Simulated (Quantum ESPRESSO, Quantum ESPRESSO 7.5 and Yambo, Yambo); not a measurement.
**HfS2 (P-3m1): G0W0 on several meshes in Yambo**

Wanted: mesh dependence of G0W0 for HfS2 (P-3m1).

Method: PBE and many-body steps on it, plane waves, in Quantum ESPRESSO 7.5 and Yambo 5.3.0.

### Step 1. Starting point

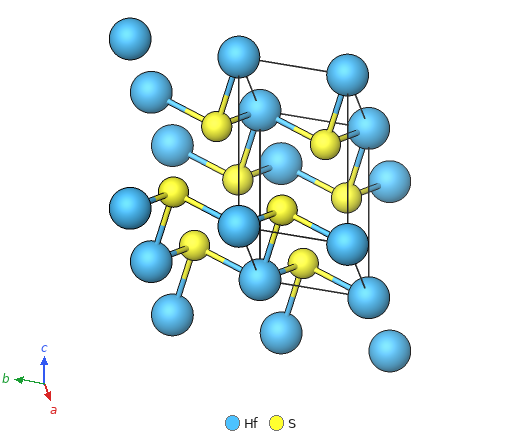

Start, viewed from a free direction; hafnium blue, sulfur yellow. 2×2×1 cells are drawn. Bonds to atoms that aren't drawn are left out. Some periodic images of atoms are drawn too.

The cell and positions are those that the Materials Project relaxed with its own functionals (PBE, PBE+U or r2SCAN), kept fixed. Spin-orbit coupling is left out unless a step names it.

### Step 2. Empty states on the mesh, 6×6×4 mesh, 301 bands

This step: Quantum ESPRESSO 7.5; DFT, PBE, plane waves, norm-conserving pseudopotentials.

The sums over transitions need many empty states on a uniform mesh; this step solves for them.

Contents of pw.in:

```
&control
  calculation = 'nscf'
  prefix = 'x'
  outdir = 'o'
  pseudo_dir = 'pseudo'
/
&system
  ibrav = 0
  nat = 3
  ntyp = 2
  ecutwfc = 50.0
  nbnd = 301
  force_symmorphic = .true.
/
&electrons
  conv_thr = 1e-9
  electron_maxstep = 80
  diago_full_acc = .true.
  diago_thr_init = 5e-6
/
ATOMIC_SPECIES
  Hf 178.49 Hf.upf
  S 32.06 S.upf
CELL_PARAMETERS angstrom
  3.6396641800 0.0000000000 0.0000000000
  -1.8198320900 3.1520416411 0.0000000000
  0.0000000000 0.0000000000 6.0555624700
ATOMIC_POSITIONS crystal
  Hf 0.0000000000 0.0000000000 0.0000000000
  S 0.6666666667 0.3333333333 0.7639520500
  S 0.3333333333 0.6666666667 0.2360479500
K_POINTS automatic
  6 6 4 0 0 0
```

On the command line:

```bash
$ OMP_NUM_THREADS=1 mpirun -n 4 pw.x -nk 4 -in pw.in > pw.out
```

Output:

```text
Program PWSCF v.7.5 starts

     This program is part of the open-source Quantum ESPRESSO suite
     for quantum simulation of materials; please cite
         "P. Giannozzi et al., J. Phys.:Condens. Matter 21 395502 (2009);
         "P. Giannozzi et al., J. Phys.:Condens. Matter 29 465901 (2017);
         "P. Giannozzi et al., J. Chem. Phys. 152 154105 (2020);
     in publications or presentations arising from this work. More details at

     Atomic positions and unit cell read from directory:
     o/x.save/

     Message from routine setup:
[...]
53.8029  53.9183  53.9183  54.6198  54.6198  54.8038  55.2648  56.1908
     [... 26 further rows ...]
   140.3787 140.3787 140.9288 140.9288 141.0479 141.0479 142.0399 142.3335
   142.3335 143.3650 144.3700 145.5479 145.5479

          k = 0.0000 0.1925 0.0000 (  2783 PWs)   bands (ev):

     [... further k-points ...]

     highest occupied, lowest unoccupied level (ev):     6.6814    7.9204

     XML data file, pseudopotentials, collected wavefunctions

=------------------------------------------------------------------------------=
   JOB DONE.
=------------------------------------------------------------------------------=
```

Elapsed: 63 s, on 4 MPI ranks of Arm Neoverse V2, shared host; peak memory 0.52 GiB; 4.2 min of CPU time.

Numbers from this step:

| Item | Value |
| --- | --- |
| gap | 1.239 eV |
| k of the valence top | 0, 0, 0 |
| k of the conduction bottom | 0, -0.5, -0.5 |
| least direct gap | 1.999 eV |
| k points computed | 24 |
| lowest point of the top converged band, above the valence top | 138.2360 eV |

On this mesh the gap is 1.239 eV.

The density comes from a self-consistent run that is not shown.

### Step 3. Conversion and set-up

This step: Yambo 5.3.0; conversion and set-up on PBE, plane waves, norm-conserving pseudopotentials.

The states are converted to the many-body program's format and the q mesh is built.

On the command line:

```bash
$ (cd o/x.save; p2y > p2y.log; mv SAVE ../..); yambo > setup.log
```

Output:

```text
 Yambo, version 5.3.0

 [02] CORE Variables Setup
 =========================

  [02.01] Unit cells
  ==================

  Cell kind             :  HCP
  Atoms in the cell     :  Hf  S
  number of Hf atoms    :  1
  number of S  atoms    :  2

  List of atomic masses
  Mass of Hf    :  178.4900
  Mass of S     :  32.06000

  List of atomic coordinates    : [cc]
  Hf1       :  0.000000  0.000000  0.000000  order 1
  S1       :  3.438984  1.985498  8.742174  order 2
  S2       : -0.34390E-09   3.9710       2.7012      order 3

[...]
Q [ 1]         [rlu]:  0.000000  0.000000  0.000000
 Q [ 2]         [rlu]:  0.000000  0.000000  0.250000
 Q [ 3]         [rlu]:  0.000000  0.000000 -0.500000
[...]
Q [ 8]         [rlu]: -0.47318E-17  0.33333      0.25000
 Q [ 9]         [rlu]: -0.47318E-17  0.33333     -0.50000
 Q [10]         [rlu]:  0.70977E-17 -0.50000       0.0000
     [... 12 further rows ...]
 Q [23]         [rlu]: -0.47318E-17  0.33333     -0.25000
 Q [24]         [rlu]: -0.166667  0.500000 -0.250000

  [03.01] X indexes
  =================

   [03.01.01] Sigma indexes
   ========================

 [06] Game Over & Game summary
```

### Step 4. 6×6×4

Now the one-shot GW correction: screening in the RPA, then the self-energy of the levels asked for.

This step: G0W0 on PBE, plane waves, norm-conserving pseudopotentials.

Contents of gw2.in:

```
HF_and_locXC
gw0
dyson
ppa
em1d
rim_cut
RandQpts= 1000000
RandGvec= 1 RL
EXXRLvcs= 50 Ry
VXCRLvcs= 200 Ry
Chimod= "HARTREE"
% BndsRnXp
 1 | 130 |
%
NGsBlkXp= 10 Ry
% LongDrXp
 1 | 1 | 1 |
%
% GbndRnge
 1 | 130 |
%
DysSolver= "n"
ExtendOut
PPAPntXp= 27.21138 eV
% QPkrange
 1 | 1 | 11 | 14 |
 12 | 12 | 11 | 14 |
 4 | 4 | 11 | 14 |
%
```

On the command line:

```bash
$ OMP_NUM_THREADS=1 mpirun -n 4 yambo -F gw2.in -J gw2 -C gw2 > gw2.log
```

Output:

```text
 Yambo, version 5.3.0

 [02] CORE Variables Setup
 =========================

  [... cell, symmetries and grids as in the set-up ...]

  [02.05] Energies & Occupations
  ==============================

  [X] === General ===
  [X] Electronic Temperature                        :  0.000000  0.000000 [eV K]
  [X] Bosonic    Temperature                        :  0.000000  0.000000 [eV K]
  [X] Finite Temperature mode                       : no
  [X] El. density                                   :  0.34546E+24 [cm-3]
  [X] Fermi Level                                   :  6.681396 [eV]

  [X] === Gaps and Widths ===
  [X] Conduction Band Min                           :  1.239024 [eV]
  [X] Valence Band Max                              :  0.000000 [eV]
  [X] Filled Bands                                  :  12
  [X] Empty Bands                                   :   13  301
  [X] Direct Gap                                    :  1.999209 [eV]
  [X] Direct Gap localized at k                     :   4
  [X] Indirect Gap                                  :  1.239024 [eV]
  [X] Indirect Gap between kpts                     :   1  12
  [X] Last valence band width                       :  1.771871 [eV]
  [X] 1st conduction band width                     :  1.603841 [eV]

 [03] Transferred momenta grid and indexing
 ==========================================

 IBZ Q-points                                      :  24
 BZ  Q-points                                      :  144

 K/Q-points units:
 rlu = crystal or reduced units; cc = cartesian coordinates; iku = interal k-units

 Q [ 1]         [rlu]:  0.000000  0.000000  0.000000
 Q [ 2]         [rlu]:  0.000000  0.000000  0.250000
 Q [ 3]         [rlu]:  0.000000  0.000000 -0.500000
 Q [ 4]         [rlu]: -0.23659E-17  0.16667       0.0000
 Q [ 5]         [rlu]: -0.23659E-17  0.16667      0.25000
 Q [ 6]         [rlu]: -0.23659E-17  0.16667     -0.50000
 Q [ 7]         [rlu]: -0.47318E-17  0.33333       0.0000
 Q [ 8]         [rlu]: -0.47318E-17  0.33333      0.25000
 Q [ 9]         [rlu]: -0.47318E-17  0.33333     -0.50000
 Q [10]         [rlu]:  0.70977E-17 -0.50000       0.0000
     [... 12 further rows ...]
 Q [23]         [rlu]: -0.47318E-17  0.33333     -0.25000
 Q [24]         [rlu]: -0.166667  0.500000 -0.250000

 [04] Coloumb potential Random Integration (RIM)
 ===============================================

  [04.01] RIM initialization
  ==========================

  * Diagonal components only detected *

  8 x (sBL volume)        :  0.029394 [a.u.]
  sBZ random points       :  1000000
  Points outside the sBZ  :   7980387
  RL volume               :  0.529097 [a.u.]
  Integrated volume       :  0.530397 [a.u.]

  [04.02] RIM integrals
  =====================

  Gamma point sphere radius             :  0.055981 [a.u.]
  Points outside the sphere             :   800098
  [Int_sBZ(q=0) 1/q^2]*(Vol_sBZ)^(-1/3) =:  7.691902
                                 should be <:  7.795600

  Summary of Coulomb integrals for non-metallic bands |Q|[au] RIM/Bare

  Q [1] 0.100000E-4 0.986698 * Q [2] 0.137267 0.984519
  Q [4] 0.175808 1.089087 * Q [22] 0.223048 1.047053
  Q [5] 0.223048 1.047826 * Q [3] 0.274534 1.004025
  Q [13] 0.304508 1.031884 * Q [6] 0.326002 1.012738
  Q [14] 0.334017 1.024492 * Q [7] 0.351615 1.024284
  Q [23] 0.377459 1.019596 * Q [8] 0.377459 1.019893
[...]
Q [18] 0.540118 1.009632 * Q [11] 0.544993 1.011497
  Q [12] 0.594596 1.008929 * Q [19] 0.609016 1.009669
  Q [20] 0.624293 1.009117 * Q [21] 0.668034 1.007523

 [WARNING] [Xp] User bands 1-130 break level degeneracy

 [05] Dipoles
 ============

  [05.01] Setup: observables and procedures
  =========================================

  [WARNING] [x,Vnl] slows the Dipoles computation. To neglect it rename the ns.kb_pp file

 [06] Dynamic Dielectric Matrix (PPA)
 ====================================

 [WR./gw2//ndb.pp]---------------------------------------------------------------
  Brillouin Zone Q/K grids (IBZ/BZ)                :   24  144   24  144
  RL vectors                                       :   3683 [WF]
  Coulomb cutoff potential                         : none
  Electronic Temperature                           :  0.000000 [K]
  Bosonic    Temperature                           :  0.000000 [K]
  PPA    diel. fun.  energies                      : Perdew, Burke & Ernzerhof(X)+Perdew, Burke & Ernzerhof(C)
  wavefunctions                                    : Perdew, Burke & Ernzerhof(X)+Perdew, Burke & Ernzerhof(C)
  Global Gauge                                     : length
  X matrix size                                    :  251
  X band range                                     :    1  130
  X e/h energy range                               : -1.000000 -1.000000 [eV]
  X Time ordering                                  : R
  X Hxc Kernel                                     : HARTREE
  X Drude frequency                                :  0.000000  0.000000
  X poles                                          :  100.0000 [o/o]
  RL vectors in the sum                            :   3683
  [r,Vnl] included                                 : yes
  Field direction                                  :  0.577350E-5  0.577350E-5  0.577350E-5
  BZ energy Double Grid                            : no
  BZ energy DbGd points                            : 0
  BZ Q point size factor                           : -1.000000
  X Optical Averaged directions                    : none

 [07] Local Exchange-Correlation + Non-Local Fock
 ================================================

 [VXC] Plane waves :  22371
 [EXS] Plane waves :  2815

 QP @ state[ 1 ] K range:  1  1
 QP @ state[ 1 ] b range:  11  14
 QP @ state[ 2 ] K range:   4   4
 QP @ state[ 2 ] b range:  11  14
 QP @ state[ 3 ] K range:  12  12
 QP @ state[ 3 ] b range:  11  14

 [xc] Functional : Perdew, Burke & Ernzerhof(X)+Perdew, Burke & Ernzerhof(C)
 [xc] LIBXC used to calculate xc functional
  PP Number of Atomic Species                      :  2
  NLCC RL compoments                               :  22371
  PP Number of Atomic Species                      :  2
  NLCC RL compoments                               :  22371

 [xc] E_xc :  -10.53339 [Ha]
      E_xc :  -21.06678 [Ry]

  Local XC kind (lXC) : Perdew, Burke & Ernzerhof(X)+Perdew, Burke & Ernzerhof(C)
  Non-Local XC kind (nlXC) : Hartree-Fock

  Corrections @ K [1] :  [eV]
 <11|nlXC|11> = -16.03781  0.29651E-18 <11|lXC|11> = -13.66136 -0.37763E-15
 <12|nlXC|12> = -16.03778  0.61287E-17 <12|lXC|12> = -13.66136  0.20035E-21
 <13|nlXC|13> = -7.977599  0.20384E-19 <13|lXC|13> = -13.36044 -0.37763E-15
 <14|nlXC|14> = -7.977878  0.14282E-17 <14|lXC|14> = -13.36044  0.69597E-21

  Corrections @ K [4] :  [eV]
 <11|nlXC|11> = -15.69731 -0.13020E-16 <11|lXC|11> = -13.37955  0.18882E-15
 <12|nlXC|12> = -15.95559  0.42192E-17 <12|lXC|12> = -13.40658  0.22117E-21
[...]
Corrections @ K [12] :  [eV]
[...]
<12|nlXC|12> = -16.03250  0.26928E-17 <12|lXC|12> = -13.10518  0.37763E-15
 <13|nlXC|13> = -7.825391 -0.19987E-18 <13|lXC|13> = -12.31000  0.18882E-15
 <14|nlXC|14> = -7.973593  0.29950E-18 <14|lXC|14> = -14.60574  0.94407E-16

 [08] Dyson equation: Newton solver
 ==================================

  [08.01] G0W0 (W PPA)
  ====================

  [  GW  ] Bands range     :    1  130
  [GW/PPA] G damping       :  0.100000 [eV]

  QP @ state[ 1 ] K range:  1  1
  QP @ state[ 1 ] b range:  11  14
  QP @ state[ 2 ] K range:   4   4
  QP @ state[ 2 ] b range:  11  14
  QP @ state[ 3 ] K range:  12  12
  QP @ state[ 3 ] b range:  11  14

   Sc/G bands                                       :    1  130
   Sc/G damping                                     :  0.100000 ev
   Sc bands terminator                              : no
   Sx RL components                                 :  2815

   QP @ state[ 1 ] K range                          :  1  1
   QP @ state[ 1 ] b range                          :  11  14
   QP @ state[ 2 ] K range                          :   4   4
   QP @ state[ 2 ] b range                          :  11  14
   QP @ state[ 3 ] K range                          :  12  12
   QP @ state[ 3 ] b range                          :  11  14
   GF energies kind                                 : Perdew, Burke & Ernzerhof(X)+Perdew, Burke & Ernzerhof(C)
   GF WF`s kind                                     : Perdew, Burke & Ernzerhof(X)+Perdew, Burke & Ernzerhof(C)
   Xs energies kind                                 : Perdew, Burke & Ernzerhof(X)+Perdew, Burke & Ernzerhof(C)
   Xs WF`s kind                                     : Perdew, Burke & Ernzerhof(X)+Perdew, Burke & Ernzerhof(C)

 [11] Game Over & Game summary
```

This step gave:

```yaml
g0w0_gap_on_the_points_computed: 2.389 eV
starting_gap_on_the_mesh: 1.239 eV
k_of_the_valence_top: 0, 0, 0
k_of_the_conduction_bottom: 0, -0.5, -0.5
least_direct_g0w0_gap_on_the_computed_points: 3.290 eV
z_at_the_valence_top: 0.7814
z_at_the_conduction_bottom: 0.8005
```

The gap on the mesh goes from 1.24 eV to 2.39 eV, a correction of +1.15 eV.

### Step 5. Empty states on the mesh, 3×3×2 mesh, 130 bands

This step: Quantum ESPRESSO 7.5; DFT, PBE, plane waves, norm-conserving pseudopotentials.

pw.in: that of step 2 with these lines changed.

```diff
@@ -11,3 +11,3 @@
   ecutwfc = 50.0
-  nbnd = 301
+  nbnd = 130
   force_symmorphic = .true.
@@ -32,2 +32,2 @@
 K_POINTS automatic
-  6 6 4 0 0 0
+  3 3 2 0 0 0
```

On the command line:

```bash
$ OMP_NUM_THREADS=1 mpirun -n 4 pw.x -nk 4 -in pw.in > pw.out
```

Output:

```text
[banner, memory and clock lines left out]
Program PWSCF v.7.5 starts

     Atomic positions and unit cell read from directory:
     o/x.save/

     Message from routine setup:
     using ibrav=0 with symmetry is DISCOURAGED, use correct ibrav instead

     G-vector sticks info

     bravais-lattice index     =            0
     lattice parameter (alat)  =       6.8780  a.u.
     unit-cell volume          =     468.8181 (a.u.)^3
     number of atoms/cell      =            3
     number of atomic types    =            2
     number of electrons       =        24.00
[...]
k = 0.0000 0.0000-0.3005 (  2822 PWs)   bands (ev):

[...]
[... 5 further rows ...]
[...]
81.2597  82.5556

          k = 0.0000 0.3849 0.0000 (  2808 PWs)   bands (ev):

[...]
51.7040  52.2511  52.9386  53.3748  54.2222  54.5988  55.4181  56.5541
     [... 5 further rows ...]
    76.4360  76.7523  76.8732  77.4415  77.6760  78.8556  78.9588  79.4829
    80.4123  81.0673

          k = 0.0000 0.3849-0.3005 (  2804 PWs)   bands (ev):

     [... further k-points ...]

     highest occupied, lowest unoccupied level (ev):     6.6814    8.1188

     XML data file, pseudopotentials, collected wavefunctions
```

Wall time 5.9 s (4 MPI ranks); peak memory 0.32 GiB; 23 s of CPU time.

This step gave:

```
gap                                                           : 1.437 eV
k of the valence top                                          : 0, 0, 0
k of the conduction bottom                                    : 0, 0.3333, -0.5
least direct gap                                              : 2.080 eV
k points computed                                             : 6
lowest point of the top converged band, above the valence top : 73.1898 eV
```

On this mesh the gap is 1.437 eV.

(Part 1 of 2 ends here.)

[Paths, hosts, dates, memory and timing lines, banners, echoed tables and standing remarks are left out of the program output.]

[Logs are printed without paths, hosts, clocks, repeated set-up lines and the standing remarks that a program may print on its own settings, such as how far it seeks lower states.]

[Runs of the session that timed out or met a known fault of the program may be left out.]

[Hosts, paths, dates, database ids (printed as entryN), source tags and the programs' standing remarks are cut or masked in the printed files.]
